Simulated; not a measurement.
# Neighbours in ThIr₂, shell by shell

ThIr₂ in the cubic space group Fd3̄m, a = 7.709 Å. Cell and atoms were relaxed with PBE.

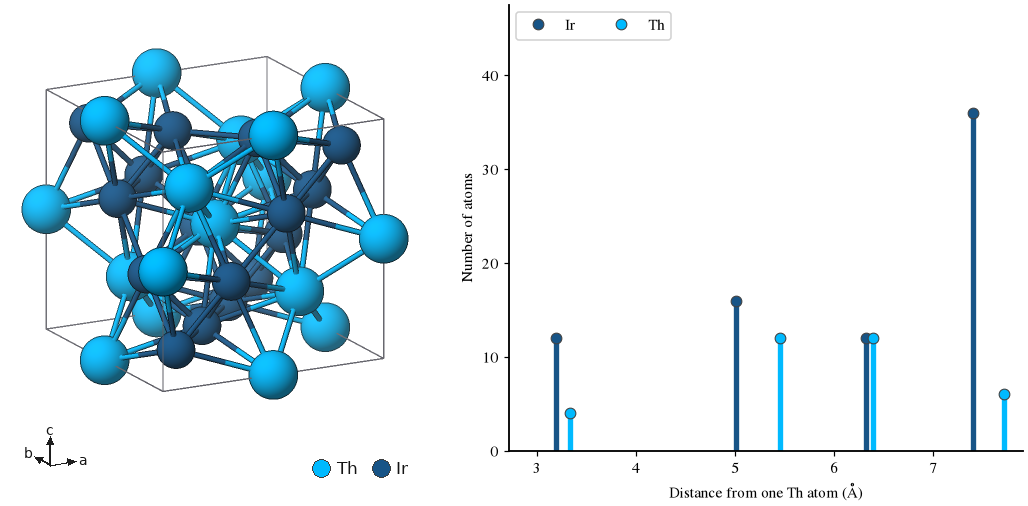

Counting outward from one Th, the atoms come in shells: 12 Ir at 3.20 Å, 4 Th at 3.34 Å, 16 Ir at 5.01 Å and 12 Th at 5.45 Å. These are the distances at which a pair distribution function of the crystal peaks. The nearest other Th atoms lie 3.34 Å away, 1.04 times as far as the first shell.

```
distance (Å)  element  atoms
       3.196       Ir     12
       3.338       Th      4
       5.007       Ir     16
       5.451       Th     12
       6.319       Ir     12
       6.392       Th     12
       7.401       Ir     36
       7.709       Th      6
```

Cost of the run (cell relaxation, PBE, ThIr2, 6 atoms, k-mesh 8×8×8, cutoff 420 eV): 59 s of wall time on 2 threads of Arm Neoverse N1, shared host.
